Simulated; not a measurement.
# Quasiparticle gap of Zr3N4 (I-43d), part 2 of 2

Aim: the quasiparticle gap of Zr3N4 (I-43d), starting from HSE06.

HSE06, then G0W0 on it, plane waves, PAW. Known limits of the many-body steps: finite bands, screening cutoff and k mesh; no spin-orbit coupling in G0W0.

So far. Step 2 (The starting point: HSE06): Over mesh and listed points the gap is 1.571 eV, direct, at k = Γ.

In doubt: masses and optical values from hybrid runs of this build are listed as unsure (step 3), which bears on the screening that GW takes from such a start.

**3. One-shot GW**

G0W0 replaces the xc potential by a self-energy built once from the orbitals of the start. Levels are corrected in the window of bands that the input names, at points of the mesh.

This step: G0W0 on HSE06, plane waves, PAW; PAW set soft_1.

input.yaml reads:

```yaml
crystal:
  lattice:
    - [-3.37, 3.37, 3.37]
    - [3.37, -3.37, 3.37]
    - [3.37, 3.37, -3.37]
  atoms:
    - { symbol: Zr, position: [0.25, 0.625, 0.375] }
    - { symbol: Zr, position: [0.375, 0.25, 0.625] }
    - { symbol: Zr, position: [0.75, 0.875, 0.125] }
    - { symbol: Zr, position: [0.125, 0.75, 0.875] }
    - { symbol: Zr, position: [0.625, 0.375, 0.25] }
    - { symbol: Zr, position: [0.875, 0.125, 0.75] }
    - { symbol: "N", position: [0.126, 0.126, 0.126] }
    - { symbol: "N", position: [0.874, 0.5, 0.0] }
    - { symbol: "N", position: [0.5, 0.0, 0.374] }
    - { symbol: "N", position: [0.0, 0.874, 0.5] }
    - { symbol: "N", position: [0.374, 0.5, 0.0] }
    - { symbol: "N", position: [0.626, 0.626, 0.626] }
    - { symbol: "N", position: [0.0, 0.374, 0.5] }
    - { symbol: "N", position: [0.5, 0.0, 0.874] }
kpoints:
  mp_grid: { grid: [4, 4, 4] }
hamiltonian:
  xc: hse06
  pseudopotentials: { kind: paw, paw: { folder: soft_1 } }
scf:
  occupations: { method: fixed }
gw:
  n_empty_bands: 390
  ecut_chi: 108
  qp_bands: [v4, c4]
  qp_kpoints: band_edges
  screening: { model: contour_deformation }
```

On the command line:

```console
$ dft run input.yaml --threads 2 --pin off --max-ram 73728MiB --backend cuda --events-out ev --progress --plain --runs-dir out --devices 1 --max-vram 13GiB
```

Numbers of over 12 decimals in the logs are rounded to 6 here.

Log:

```text
GPUs: using 1 of 1 available (devices: 1).
[...]
GPU FFT provider: cuFFT
GPU libraries: cuBLAS 13.8.2, cuFFT 12.4.0, cuSOLVER 12.3.4
Crystal: 14 atoms, lattice volume = 153.091 Å³
Basis set: ecut = 420 eV, 3043 PW (Γ)
Bands: 70, of which v1, the nominal top of the filled ones, is band 56 counted from 1 (55 counted from 0)
Symmetry: 24 space group operations
[...]
k-points: 8 of 64 (time reversal used)
[...]
GPU buffer pool allocated for 64000 grid points (all kernels)
[...]
SCF iter   1: F=—  HF=-28197.835556 eV  |F-HF|=—  |Δ(HF+E_count)|=         —  Δρ=7.57e-2  dr2=1.07e1  ethr=1.00e-1  ⟨swp⟩=3.0  Hψ=1667  notcnv=0
[...]
SCF iter   6: F=-28195.922729 eV  HF=-28195.922766 eV  |F-HF|=3.70e-5  |Δ(HF+E_count)|=   1.01e-5  Δρ=1.73e-4  dr2=4.77e-5  ethr=4.45e-7  ⟨swp⟩=3.0  Hψ=1409  notcnv=0
SCF 1 stopped early in 6 iterations: F = -28195.922729 eV  dr2 = 4.77e-5
[...]
GPU FFT provider: cuFFT
GPU libraries: cuBLAS 13.8.2, cuFFT 12.4.0, cuSOLVER 12.3.4
[...]
GPU buffer pool allocated for 64000 grid points (all kernels)
[...]
Frozen-core exchange: fock
SCF iter   1: F=—  HF=-28209.973725 eV  |F-HF|=—  |Δ(HF+E_count)|=         —  Δρ=1.33e-2  dr2=4.53e-1  ethr=4.26e-7  ⟨swp⟩=7.9  Hψ=3198  notcnv=0
[...]
SCF iter   5: F=-28209.892206 eV  HF=-28209.892212 eV  |F-HF|=6.64e-6  |Δ(HF+E_count)|=   1.09e-3  Δρ=1.72e-4  dr2=1.89e-5  ethr=4.22e-8  ⟨swp⟩=4.6  Hψ=2002  notcnv=0
SCF 2 stopped early in 5 iterations: F = -28209.892206 eV  dr2 = 1.89e-5
[...]
hybrid outer 1: dexx = +7.821e-2 eV, tail = 1.15e-4 eV
GPU FFT provider: cuFFT
GPU libraries: cuBLAS 13.8.2, cuFFT 12.4.0, cuSOLVER 12.3.4
GPU buffer pool allocated for 64000 grid points (all kernels)
[...]
Frozen-core exchange: fock
SCF iter   1: F=—  HF=-28209.891359 eV  |F-HF|=—  |Δ(HF+E_count)|=         —  Δρ=3.43e-5  dr2=1.13e-6  ethr=5.13e-7  ⟨swp⟩=3.2  Hψ=1284  notcnv=0
[...]
SCF iter   3: F=-28209.891361 eV  HF=-28209.891361 eV  |F-HF|=4.69e-10  |Δ(HF+E_count)|=   7.06e-8  Δρ=8.53e-6  dr2=3.82e-8  ethr=2.92e-11  ⟨swp⟩=2.8  Hψ=2485  notcnv=0
SCF 3 converged in 3 iterations: F = -28209.891361 eV  dr2 = 3.82e-8
[...]
NSCF: frozen V_eff on 8 k-points
[...]
Exchange-term sweep: 0 of 8 (spin, k) points
Exchange-term sweep: 1 of 8 (spin, k) points
Exchange-term sweep: 2 of 8 (spin, k) points
Exchange-term sweep: 3 of 8 (spin, k) points
Exchange-term sweep: 4 of 8 (spin, k) points
Exchange-term sweep: 5 of 8 (spin, k) points
Exchange-term sweep: 6 of 8 (spin, k) points
Exchange-term sweep: 7 of 8 (spin, k) points
Exchange-term sweep: 8 of 8 (spin, k) points
G₀W₀ screening: q 1/8
[... further progress lines ...]
[...]
Free energy (F): -28209.891361 eV
Frozen-core exchange: fock
[...]
Internal energy: -28209.891361 eV  (E = F + TS)
E sigma→0 (E₀):  -28209.891361 eV
Fermi energy:    15.663444 eV
[...]
--- Band table (eV; the first three rows and the last of 8) ---
  k-point 0: bands = [... 52 lower, 14.2621, 15.6634, 15.6634, 15.6634, 17.2344, 17.2344, 18.1114, 18.1114, ... 3 higher]
  k-point 1: bands = [... 52 lower, 14.2481, 14.6754, 15.0972, 15.3480, 17.9829, 18.1153, 18.6827, 18.6953, ... 3 higher]
  k-point 2: bands = [... 52 lower, 14.0007, 14.0007, 14.6929, 14.6929, 18.9330, 18.9330, 18.9882, 18.9882, ... 3 higher]
  k-point 7: bands = [... 52 lower, 15.0342, 15.0342, 15.0342, 15.0342, 20.1736, 20.1736, 20.1736, 20.1736, ... 3 higher]
  guard bands above this table: 7 of the run's 70 bands. The solve was not asked for them (output.publish_guard_bands: true or output.eigenvalues: true publishes all)
--- G₀W₀: contour deformation, 7 samples at zero and on the imaginary axis and 2 off it, 64 q-points, 390 empty bands' worth ---
  eigenvalues of the whole cell's RPA ε∞ on this k-mesh (on a slab, of 1 + 4πα/V) = 8.6957, 8.6957, 8.6957; static W/v taken at q = 0 is 0.114999
  bands read: the sum over 446 bands ends inside a degenerate multiplet in 3 slots, whose members it reads at an even weight; the widest, k=7: bands 445 to 450 (counted from 1) at 2/6 each
  gw.qp_kpoints: band_edges: 7 of 8 stored k-points solved, in 1 pass; an edge of the gap read off the rows below is read off those points alone
    valence top: of the k-points left out ik 4 came nearest to being solved in a further pass, in band 56 (counted from 1, as in the quasiparticle table): it holds the edge there only if its correction is more favourable than any solved in that band by at least 1.479 eV; those differ by 0.054 eV
    conduction bottom: of the k-points left out ik 4 came nearest to being solved in a further pass, in band 57 (counted from 1, as in the quasiparticle table): it holds the edge there only if its correction is more favourable than any solved in that band by at least 1.819 eV; those differ by 0.073 eV
    ik  band        ε_KS         Σx   Σc(E_QP)       V_xc       Z   E_QP_lin       E_QP  E_QP is
     0    53     14.2621   -20.9749     2.9040   -18.5199  0.7823    14.7092    14.7111  root
     0    54     15.6634   -21.2605     2.6573   -19.0957  0.7878    16.1542    16.1560  root
     0    55     15.6634   -21.2605     2.6573   -19.0957  0.7878    16.1542    16.1560  root
     0    56     15.6634   -21.2605     2.6573   -19.0957  0.7878    16.1542    16.1560  root
     0    57     17.2344   -10.7286    -4.3050   -15.3178  0.8218    17.5190    17.5185  root
     0    58     17.2344   -10.7286    -4.3050   -15.3178  0.8218    17.5190    17.5185  root
     0    59     18.1114   -10.9816    -4.5163   -15.8011  0.8182    18.4152    18.4146  root
     0    60     18.1114   -10.9816    -4.5163   -15.8011  0.8182    18.4152    18.4146  root
     1    53     14.2481   -20.7114     2.7847   -18.3623  0.7834    14.6820    14.6837  root
     1    54     14.6754   -21.0005     2.8440   -18.6124  0.7834    15.1295    15.1313  root
     1    55     15.0972   -21.0034     2.7041   -18.7714  0.7864    15.5675    15.5693  root
     1    56     15.3480   -20.9713     2.6098   -18.8329  0.7877    15.8178    15.8194  root
     1    57     17.9829   -11.3054    -4.3067   -15.9324  0.8153    18.3039    18.3031  root
     1    58     18.1153   -11.2187    -4.4063   -15.9423  0.8153    18.4332    18.4325  root
     1    59     18.6827   -11.2957    -4.5615   -16.1717  0.8113    18.9980    18.9973  root
     1    60     18.6953   -11.2397    -4.6070   -16.1645  0.8127    19.0139    19.0131  root
     2    53     14.0007   -20.7249     2.8525   -18.3204  0.7811    14.4467    14.4486  root
     2    54     14.0007   -20.7249     2.8525   -18.3204  0.7811    14.4467    14.4486  root
     2    55     14.6929   -20.6041     2.6105   -18.4321  0.7864    15.1298    15.1314  root
     2    56     14.6929   -20.6041     2.6105   -18.4321  0.7864    15.1298    15.1314  root
     2    57     18.9330   -11.6159    -4.5488   -16.5047  0.8089    19.2739    19.2729  root
     2    58     18.9330   -11.6159    -4.5488   -16.5047  0.8089    19.2739    19.2729  root
     2    59     18.9882   -11.8360    -4.4062   -16.5920  0.8054    19.3389    19.3379  root
     2    60     18.9882   -11.8360    -4.4062   -16.5920  0.8054    19.3389    19.3379  root
     3    53     14.0342   -20.5744     2.7747   -18.2309  0.7821    14.4636    14.4654  root
     3    54     14.0370   -20.7397     2.8417   -18.3416  0.7811    14.4787    14.4806  root
     3    55     14.6381   -20.7912     2.7338   -18.5100  0.7848    15.0889    15.0907  root
     3    56     14.8222   -20.9325     2.7422   -18.6502  0.7853    15.2803    15.2821  root
     3    57     18.6418   -11.2751    -4.5482   -16.1386  0.8111    18.9578    18.9570  root
     3    58     18.9302   -11.5579    -4.5214   -16.4130  0.8085    19.2647    19.2638  root
     3    59     19.0517   -11.4708    -4.6907   -16.4883  0.8073    19.3794    19.3785  root
     3    60     19.1570   -11.7083    -4.5721   -16.6242  0.8047    19.5018    19.5008  root
     5    53     14.3666   -20.6816     2.7328   -18.3773  0.7849    14.7935    14.7951  root
     5    54     14.3666   -20.6816     2.7328   -18.3773  0.7849    14.7935    14.7951  root
     5    55     15.1285   -20.9075     2.6357   -18.7303  0.7874    15.5854    15.5870  root
     5    56     15.1285   -20.9075     2.6357   -18.7303  0.7874    15.5854    15.5870  root
     5    57     18.4091   -11.5608    -4.2871   -16.1755  0.8110    18.7375    18.7368  root
     5    58     18.9640   -11.5780    -4.6222   -16.5506  0.8096    19.3155    19.3145  root
     5    59     18.9798   -11.5709    -4.5738   -16.4786  0.8075    19.3146    19.3137  root
     5    60     18.9798   -11.5709    -4.5738   -16.4786  0.8075    19.3146    19.3137  root
[...]
6    57     19.1970   -11.6440    -4.5607   -16.5385  0.8056    19.5317    19.5307  root
     6    58     19.1970   -11.6440    -4.5607   -16.5385  0.8056    19.5317    19.5307  root
     6    59     19.5297   -12.0297    -4.5167   -16.9083  0.8008    19.8929    19.8916  root
     6    60     19.5297   -12.0297    -4.5167   -16.9083  0.8008    19.8929    19.8916  root
     7    53     15.0342   -20.9659     2.6883   -18.7270  0.7873    15.4819    15.4835  root
     7    54     15.0342   -20.9659     2.6883   -18.7270  0.7873    15.4819    15.4835  root
     7    55     15.0342   -20.9659     2.6883   -18.7270  0.7873    15.4819    15.4835  root
     7    56     15.0342   -20.9659     2.6883   -18.7270  0.7873    15.4819    15.4835  root
     7    57     20.1736   -12.0427    -4.6960   -17.0953  0.7949    20.5317    20.5303  root
     7    58     20.1736   -12.0427    -4.6960   -17.0953  0.7949    20.5317    20.5303  root
     7    59     20.1736   -12.0427    -4.6960   -17.0953  0.7949    20.5317    20.5303  root
     7    60     20.1736   -12.0427    -4.6960   -17.0953  0.7949    20.5317    20.5303  root
```

Wall time 69 s (1 × NVIDIA H100 80GB HBM3 (shared by 6 runs) with 2 threads of AMD EPYC 7R13 (Zen 3), shared host); peak memory 2.4 GiB.

Numbers from this step:

| Quantity | Value |
| --- | --- |
| bands summed | 446 |
| RPA ε∞ on this mesh (eigenvalues) | 8.696, 8.696, 8.696 |
| plane waves in the screening matrix | 381 |
| q-points in the mesh | 64 |
| G0W0 gap over the corrected points | 1.363 eV |
| k of the valence top | 0, 0, 0 |
| k of the conduction bottom | 0, 0, 0 |
| starting gap on the mesh | 1.571 eV |
| Z at the valence top | 0.7878 |
| Z at the conduction bottom | 0.8218 |
| least direct G0W0 gap over the corrected points | 1.363 eV |

Over 7 of 8 irreducible mesh points the G0W0 gap is 1.363 eV, direct, at k = Γ. The HSE06 gap of this run on the mesh is 1.571 eV. The two states that bound the G0W0 gap lie that far apart at the start, so the correction of the gap is 1.363 − 1.571 = −0.208 eV.

Labels follow the order of the start: v1 is the top filled band, c1 the lowest empty one; levels that stay degenerate share a row, the window can cut a multiplet, doubted levels are not marked in this list, bands outside the window were not corrected, and the list may be a part of the corrected levels. Levels before and after the correction, in eV, zero at the valence-band top of each column:

|  | conduction bottom | valence top |
| --- | --- | --- |
| HSE06 | 1.57 | 0.00 |
| G0W0 | 1.36 | 0.00 |

|  | level | occupation | energy (eV) |
| --- | --- | --- | --- |
| HSE06 | Γ v4 | 2 | -1.401 |
| HSE06 | Γ v3-v1 | 2 | 0.000 |
| HSE06 | Γ c1-c2 | 0 | 1.571 |
| HSE06 | Γ c3-c4 | 0 | 2.448 |
| G0W0 | Γ v4 | 2 | -1.445 |
| G0W0 | Γ v3-v1 | 2 | 0.000 |
| G0W0 | Γ c1-c2 | 0 | 1.363 |
| G0W0 | Γ c3-c4 | 0 | 2.259 |

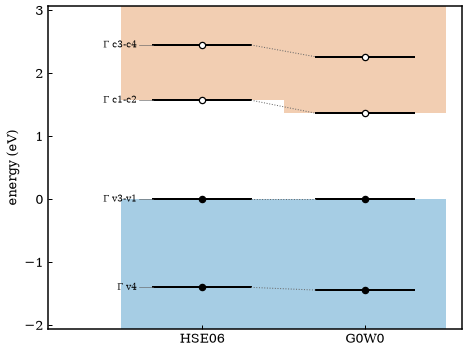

Levels before and after the correction. Shaded: valence and conduction bands. Filled marks are occupied levels, open marks empty ones.

The parts of the quasiparticle energy for the two states that bound the G0W0 gap, in eV on the run's own scale (QP = start + Σx + Σc − Vxc, with Σc at the quasiparticle energy):

| edge | k | band | start | Σx | Σc | Vxc | Z | QP |
| --- | --- | --- | --- | --- | --- | --- | --- | --- |
| valence top | Γ | 54 | 15.663 | −21.261 | 2.657 | −19.096 | 0.788 | 16.156 |
| conduction bottom | Γ | 57 | 17.234 | −10.729 | −4.305 | −15.318 | 0.822 | 17.518 |

For a hybrid start, Vxc holds its share of exact exchange.

**4. The runs together**

Each gap is the least one over the points named; times are wall times on shared hosts, not benchmarks. A G0W0 time includes the run's own self-consistent start. Runs with listed points see these and the mesh alone, so an edge that moves elsewhere is missed.

| level | mesh | files, cutoff | bands summed, screening | points | gap (eV) | valence top | conduction bottom | least direct gap (eV) | time |
| --- | --- | --- | --- | --- | --- | --- | --- | --- | --- |
| HSE06 | 4×4×4 | soft_1 PAW, 420 eV | - | mesh and listed points | 1.571 | Γ | Γ | 1.571 | 35 s |
| G0W0@HSE06 | 4×4×4 | soft_1 PAW, 420 eV | 446, 108 eV | 7 of 8 irreducible mesh points | 1.363 | Γ | Γ | 1.363 | 69 s |

**5. Outcome**

| Item | Value |
| --- | --- |
| HSE06 gap over mesh and listed points | 1.571 eV, direct, at k = Γ |
| G0W0@HSE06 gap over 7 of 8 irreducible mesh points | 1.363 eV, direct, at k = Γ |
| GW settings | 4×4×4 mesh, 390 empty bands, screening to 108 eV, PAW set soft_1 files |
| known limits | finite bands, screening cutoff and k mesh; no spin-orbit coupling in G0W0 |

What this shows: Over 7 of 8 irreducible mesh points the G0W0 gap is 1.363 eV, direct, at k = Γ. The HSE06 gap of this run on the mesh is 1.571 eV. The two states that bound the G0W0 gap lie that far apart at the start, so the correction of the gap is 1.363 − 1.571 = −0.208 eV. The valence state moves by 16.156 − 15.663 = +0.493 eV and the conduction state by 17.518 − 17.234 = +0.284 eV, on the run's own scale; how far single levels stand from their limit in bands is not shown. Both edges that HSE06 shows over mesh and listed points lie at k points where levels were corrected. Levels at other points were not corrected, so a lower G0W0 gap elsewhere in the zone is not ruled out. No second run with other bands and screening cutoff is shown, so the distance to the basis limit is not known. On another start, G0W0@PBE runs of this series (4×4×4 mesh, soft_1 PAW; not shown as steps) give 1.026 eV with 193 bands and 54 eV, 1.120 eV with 446 bands and 108 eV and 1.254 eV with 895 bands and 180 eV. G0W0 on other starts in this series, not shown as steps and not all at these settings: 1.120 eV on PBE (4×4×4, soft_1 PAW, 446 bands, 108 eV) and 1.183 eV on LDA (4×4×4, soft_1 PAW, 446 bands, 108 eV). Two runs of this series at another level, not shown as steps, test spin-orbit coupling. PBE+SOC against PBE: 0.664 − 0.689 = −0.025 eV, with the same mesh, set of files (read in its fully relativistic form for the spin-orbit run) and cutoff, and both edges at the same k points. The spin-orbit run sees mesh and listed points alone, so its gap is an upper bound: the coupling can move an edge off these points, the more so as this crystal has no centre of inversion, and the change over the zone, its sign included where it is small, is not known. What spin-orbit coupling does to the G0W0 levels was not computed, so no sum with the G0W0 gap is formed. The G0W0 runs are scalar-relativistic. No pair of G0W0 runs that differ in the mesh alone is shown (4×4×4 is a supercell whose nearest images lie 23 Å apart), so the error from the mesh is not known here. G0W0 is shown with one set of atomic data (soft_1 PAW), so the error from the files is not known here.

[Paths, hosts, dates, memory and timing lines, banners, echoed tables and standing remarks are left out of the program output.]

[Logs are printed without paths, hosts, clocks, repeated set-up lines and the standing remarks that a program may print on its own settings, such as how far it seeks lower states.]

[Runs of the session that timed out or met a known fault of the program may be left out.]

[Cells called generated may have been cut or substituted from an entry of the Crystallography Open Database or the Materials Project.]

[Hosts, paths, dates, database ids (printed as entryN), source tags and the programs' standing remarks are cut or masked in the printed files.]

[Where an RPA ε∞ is given, it is that of the G0W0 mesh and is not shown converged in it. Names of k-points follow the symmetry that the program found, which can be lower than the space group named. Band edges on a path are those of the sampled points; other points can move an edge, and change direct to indirect where valleys lie close.]

[Hybrid gaps are those of their k-mesh and are not shown converged in it.]
